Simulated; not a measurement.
# Infrared spectrum of CsCaBr₃ from first principles

CsCaBr₃, cubic, space group Pm3̄m (No. 221), a = 5.525 Å. The modes were computed with LDA by linear response. Each line is drawn with a width of 8 cm⁻¹, chosen for the plot; the lines are those of transverse modes, and the longitudinal ones of polar modes lie higher.

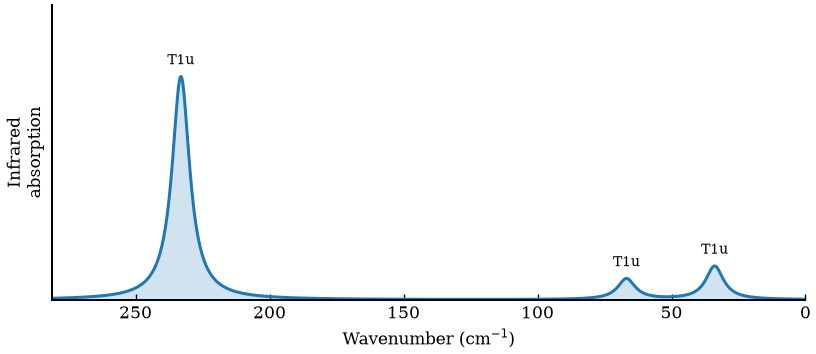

**At which wavenumber is the strongest infrared line?** 233.1 cm⁻¹.

**How many lines does the infrared spectrum show, counting those above 3 % of the strongest?** Three, although there are 12 optical modes at the zone centre.

The structure is taken as given: this run doesn't tell whether it is the form that the compound takes at room conditions.

Run time: 35 s on 4 threads of Arm Neoverse V1, shared host (DFPT phonons, LDA, CsCaBr3, 5 atoms, k-mesh 4×4×4, cutoff 420 eV).
